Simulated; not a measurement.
# SrMoO3 (Pm-3m): Hubbard U and Hund's J by constrained RPA, part 2 of 2

How strongly is the local Coulomb interaction screened in SrMoO3 (Pm-3m)?

Non-magnetic LDA, then constrained RPA, plane waves, PAW.

So far. Step 3 (Constrained RPA: Mo t2g, bands v1 to c2, 6×6×6 mesh …): On the Mo t2g shell, screening brings the on-site interaction from 11.6 eV down to U = 3.01 eV.

**4. Constrained RPA: Mo t2g + anion p, bands v10 to c2, 6×6×6 mesh, medium accuracy**

Level of this step: constrained RPA on LDA, plane waves, PAW.

Contents of input.yaml:

```yaml
crystal:
  lattice:
    - [0.0, -3.976, 0.0]
    - [0.0, 0.0, 3.976]
    - [-3.976, 0.0, 0.0]
  atoms:
    - { symbol: Sr, position: [0.0, 0.0, 0.0] }
    - { symbol: Mo, position: [0.5, 0.5, 0.5] }
    - { symbol: O, position: [0.5, 0.5, 0.0] }
    - { symbol: O, position: [0.5, 0.0, 0.5] }
    - { symbol: O, position: [0.0, 0.5, 0.5] }
kpoints:
  mp_grid: { grid: [6, 6, 6] }
hamiltonian:
  xc: lda
scf:
  occupations: { method: gaussian, width: 0.08 }
  n_extra_bands: 19
  max_iter: 150
  lower_state_search: "off"
output:
  crpa:
    kmesh: [6, 6, 6]
    target_bands: [v10, c2]
    projections:
      - { species: Mo, l: d, shell: 4, orbitals: [dxz, dyz, dxy] }
      - { species: O, l: p, shell: 2 }
  local_orbitals:
    kmesh: [6, 6, 6]
    orbitals:
      - { species: Mo, l: d, shell: 4, orbitals: [dxz, dyz, dxy] }
      - { species: O, l: p, shell: 2 }
    window: { bands: [v10, c2] }
    seedname: lo
```

Command:

```bash
> dft run input.yaml --threads 16 --pin off --max-ram 27648MiB --backend cpu --events-out ev --progress --plain --runs-dir out
```

Numbers of over 12 decimals in the logs are rounded to 6 here.

Output:

```text
[...]
Crystal: 5 atoms, lattice volume = 62.855 Å³
Basis set: ecut = 420 eV, 1237 PW (Γ)
Bands: 40, of which v1, the nominal top of the filled ones, is band 21 counted from 1 (20 counted from 0)
Symmetry: 48 space group operations
[...]
k-points: 20 of 216
[...]
SCF iter   1: F=—  HF=-9958.131426 eV  |F-HF|=—  |Δ(HF+E_count)|=         —  Δρ=1.54e-2  dr2=1.28e-1  ethr=1.77e-3  ⟨swp⟩=8.0  Hψ=4170  notcnv=0  defer=144
[...]
SCF iter   7: F=-9958.097106 eV  HF=-9958.097106 eV  |F-HF|=4.20e-9  |Δ(HF+E_count)|=   2.95e-7  Δρ=5.88e-6  dr2=1.48e-8  ethr=2.38e-10  ⟨swp⟩=10.2  Hψ=4412  notcnv=0
SCF 1 converged in 7 iterations: F = -9958.097106 eV  dr2 = 1.48e-8
[...]
cRPA screening: q 1/216
cRPA screening: q 2/216
cRPA screening: q 8/216 (q-point 3)
cRPA screening: q 14/216 (q-point 4)
cRPA screening: q 17/216 (q-point 8)
cRPA screening: q 23/216 (q-point 9)
cRPA screening: q 35/216 (q-point 10)
cRPA screening: q 47/216 (q-point 11)
cRPA screening: q 59/216 (q-point 12)
cRPA screening: q 65/216 (q-point 15)
[...]
cRPA screening: q 198/216 (q-point 89)
cRPA screening: q 204/216 (q-point 94)
cRPA screening: q 210/216 (q-point 95)
cRPA screening: q 216/216 (q-point 130)
SCF converged after 7 iterations
Free energy (F): -9958.097106 eV
[...]
Internal energy: -9958.081959 eV  (E = F + TS)
E sigma→0 (E₀):  -9958.089532 eV
Entropy (-TS):   -0.015147 eV (-3.029 meV/atom)
Fermi energy:    13.628875 eV
[...]
--- Band table (eV; the first three rows and the last of 20) ---
  k-point 0: bands = [... 17 lower, 9.5897, 9.5897, 9.5897, 11.4880, 11.4880, 11.4880, 15.2609, 15.2609, ... 15 higher]
  k-point 1: bands = [... 17 lower, 8.7946, 9.4552, 9.4552, 11.5363, 12.2876, 12.2876, 15.2663, 15.8603, ... 15 higher]
  k-point 2: bands = [... 17 lower, 8.3741, 9.3439, 9.3439, 11.6373, 13.5665, 13.5665, 15.2732, 16.7441, ... 15 higher]
  k-point 19: bands = [... 17 lower, 10.1050, 10.1050, 10.1050, 15.2626, 15.2626, 15.2626, 16.8677, 16.8677, ... 15 higher]
[...]
χ-basis size per q: N_G = 208..251
[...]
Each shell's averages of U are screened by what lies outside the whole window alone: parameters of one model of all the shells.
    Site 1, 4D, 3 of 5 d orbitals (Wannier functions 1, 2, 3; wannier90's mr 2, 3, 5):
      screened: U = 4.9815 eV, U' = 4.1000 eV, J = 0.4509 eV
      screened, to within: U = 6.9e-3 eV, U' = 6.9e-3 eV, J = 7.3e-4 eV
      bare: V = 14.3427 eV, V' = 13.1740 eV, J = 0.6061 eV
    Site 2, 2P, 3 of 3 p orbitals (Wannier functions 4, 5, 6; wannier90's mr 1, 2, 3):
      screened: U = 6.0399 eV, U' = 4.6807 eV, J = 0.6231 eV
      screened, to within: U = 1.2e-2 eV, U' = 1.2e-2 eV, J = 9.2e-4 eV
      bare: V = 17.9653 eV, V' = 16.1666 eV, J = 0.8189 eV
    Site 3, 2P, 3 of 3 p orbitals (Wannier functions 7, 8, 9; wannier90's mr 1, 2, 3):
      screened: U = 6.0399 eV, U' = 4.6807 eV, J = 0.6231 eV
      screened, to within: U = 1.2e-2 eV, U' = 1.2e-2 eV, J = 9.2e-4 eV
      bare: V = 17.9653 eV, V' = 16.1666 eV, J = 0.8189 eV
    Site 4, 2P, 3 of 3 p orbitals (Wannier functions 10, 11, 12; wannier90's mr 1, 2, 3):
      screened: U = 6.0399 eV, U' = 4.6807 eV, J = 0.6231 eV
      screened, to within: U = 1.2e-2 eV, U' = 1.2e-2 eV, J = 9.2e-4 eV
      bare: V = 17.9653 eV, V' = 16.1666 eV, J = 0.8189 eV
[...]
```

Elapsed: 6.8 min, on 16 threads of Arm Neoverse N1, shared host; peak memory 1.2 GiB; 1.7 h of CPU time.

Numbers from this step:

```yaml
u: 4.981 eV
u_prime_inter_orbital: 4.100 eV
j: 0.4509 eV
bare_v: 14.34 eV
bare_j: 0.6061 eV
stated_bound_on_u: 0.006843 eV
u_over_bare_v: 0.3473
electrons_in_the_window: 20.00
head_of_the_constrained_inverse_dielectric_matrix: 0.2571
least_eigenvalue_of_the_projection_s_overlap: 0.5759
target_functions: 12
bands_in_the_sums: 46
r_m_s_miss_of_the_model_bands: 0.001755 eV
width_of_the_target_bands: 10.25 eV
weight_of_the_projected_orbitals_in_the_window: 0.9496
```

On the Mo t2g shell, screening brings the on-site interaction from 14.3 eV down to U = 4.98 eV.

Kanamori averages over each shell's functions. Crpa shells, by row:

```
site  element  shell  orbitals  U (eV)  U' (eV)  J (eV)  bare V (eV)  bare V' (eV)  bare J (eV)  bound on U (eV)
   2       Mo     4D         3   4.981      4.1  0.4509        14.34         13.17       0.6061         0.006843
   3        O     2P         3    6.04    4.681  0.6231        17.97         16.17       0.8189           0.0114
   4        O     2P         3    6.04    4.681  0.6231        17.97         16.17       0.8189           0.0114
   5        O     2P         3    6.04    4.681  0.6231        17.97         16.17       0.8189           0.0114
```

Projected local orbitals of the target window. Electronic bands along the path, in eV, zero at the Fermi level; # counts the bands kept:

```
    point     #7     #8     #9    #10    #11    #12
        Γ  -4.04  -4.04  -4.04  -2.14  -2.14  -2.14
        X  -5.42  -4.32  -4.32  -1.94   0.55   0.55
        M  -5.06  -5.05  -3.60   0.58   0.58   1.33
        Γ  -4.04  -4.04  -4.04  -2.14  -2.14  -2.14
        R  -3.52  -3.52  -3.52   1.63   1.63   1.63
        X  -5.42  -4.32  -4.32  -1.94   0.55   0.55
jump to R  -3.52  -3.52  -3.52   1.63   1.63   1.63
        M  -5.06  -5.05  -3.60   0.58   0.58   1.33
```

The same for Kohn-Sham, solved directly:

```
point     #7     #8     #9    #10    #11    #12
    Γ  -4.04  -4.04  -4.04  -2.14  -2.14  -2.14
    X  -5.42  -4.32  -4.32  -1.94   0.55   0.55
    M  -5.06  -5.05  -3.60   0.58   0.58   1.33
    Γ  -4.04  -4.04  -4.04  -2.14  -2.14  -2.14
    R  -3.52  -3.52  -3.52   1.63   1.63   1.63
    X  -5.42  -4.32  -4.32  -1.94   0.55   0.55
    R  -3.52  -3.52  -3.52   1.63   1.63   1.63
    M  -5.06  -5.05  -3.60   0.58   0.58   1.33
```

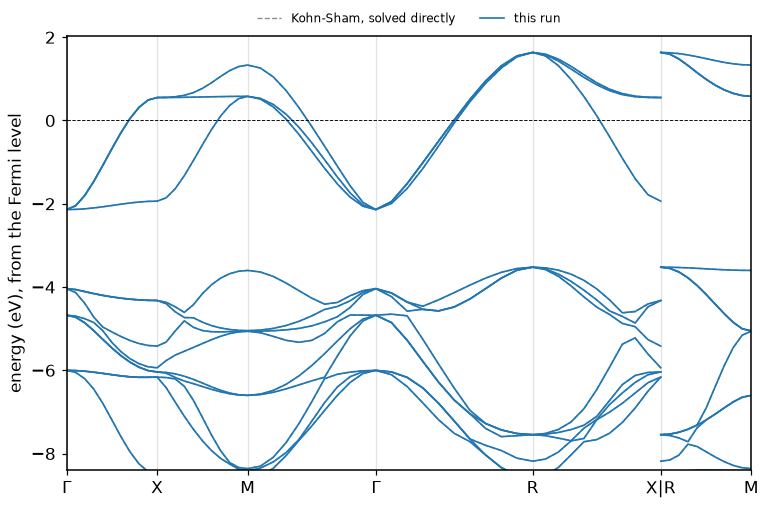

Electronic bands along the path; dashed: Kohn-Sham, solved directly.

Onsite levels, by row:

```
orbital  level less Fermi level (eV)
Mo2 dxz                       -1.778
Mo2 dyz                       -1.778
Mo2 dxy                       -1.778
  O3 pz                       -4.745
  O3 px                       -6.859
  O3 py                       -4.745
  O4 pz                       -6.859
  O4 px                       -4.745
  O4 py                       -4.745
  O5 pz                       -4.745
  O5 px                       -4.745
  O5 py                       -6.859
```

Largest distinct elements between sites. Hoppings, by row:

```
   from       to    cell  distance (Å)   t (eV)
Mo2 dxy    O3 py   0 0 0         1.988   -1.552
  O3 px    O3 px  0 0 -1         3.976   0.8607
  O5 px    O5 px  -1 0 0         3.976  -0.2638
  O3 px    O5 px   1 0 0         2.811   0.1843
  O5 pz    O4 py  -1 0 0         2.811  -0.1711
  O4 px    O5 px   1 0 0         2.811  -0.0708
  O3 pz    O3 pz  1 -1 0         5.623   0.0607
  O3 px    O3 px  0 0 -2         7.952   0.0538
Mo2 dxy  Mo2 dxy  0 0 -1         3.976  -0.0534
  O5 py    O3 px   0 0 0         2.811   0.0519
  O4 px    O4 py  -1 0 1         5.623  -0.0514
  O5 px    O5 px  0 0 -1         3.976   0.0445
```

**5. The windows together**

Times are wall times on 16 threads of Arm Neoverse N1, shared host, good to a factor of about two.

```
          target   bands  functions  width (eV)  bare V (eV)  U (eV)  U′ (eV)  J (eV)   U/V     time
          Mo t2g   v1–c2          3        3.77        11.55    3.01     2.40    0.29  0.26     67 s
Mo t2g + anion p  v10–c2         12       10.25        14.34    4.98     4.10    0.45  0.35  6.8 min
```

**6. Beside a published calculation**

Published values for Mo t2g (constrained RPA on LDA, LAPW basis, projected t2g orbitals; Vaugier, Jiang, Biermann, Phys. Rev. B 86, 165105 (2012), Table III, arXiv:1206.3533):

```
quantity  here (eV)  published (eV)  difference (%)
       U       3.01               3              +0
       J       0.29            0.31              −7
  bare V      11.55            11.6              +0
```

**7. Results**

```yaml
mo_t2g: U 3.01 eV, U′ 2.40 eV, J 0.29 eV, bare V 11.6 eV
mo_t2g_anion_p: U 4.98 eV, U′ 4.10 eV, J 0.45 eV, bare V 14.3 eV
method: constrained RPA on non-magnetic LDA, 6×6×6 mesh, static; search for lower states off
```

For Mo t2g, screening cuts the on-site interaction from 11.55 eV to 3.01 eV (26 %), while J goes only from 0.40 eV to 0.29 eV: the monopole is screened far more than the multipoles. U − 2J differs from U′ by +0.03 eV, so the Kanamori relation holds well. U is 0.80 times the width of the target bands. With the window Mo t2g + anion p U becomes 4.98 eV and the bare V 14.34 eV, so U/V goes from 0.26 to 0.35. The published U of 3 eV, itself a calculation in another basis and with its own orbitals, lies −0.01 eV from this one. The parent state is non-magnetic and the interaction static (zero frequency); U depends on the window and the orbitals, so it belongs to this model alone. The bands cross the Fermi level under this constraint, which need not be the crystal's state: magnetic order, correlation or a lattice distortion may open a gap. A window that holds the anion p bands defines a model with explicit ligands; its U belongs to that model and is not the U of DFT+U.

[Paths, hosts, dates, memory and timing lines, banners, echoed tables and standing remarks are left out of the program output.]

[Logs are printed without paths, hosts, clocks, repeated set-up lines and the standing remarks that a program may print on its own settings, such as how far it seeks lower states.]

[Runs of the session that timed out or met a known fault of the program may be left out.]

[Hosts, paths, dates, database ids (printed as entryN), source tags and the programs' standing remarks are cut or masked in the printed files.]
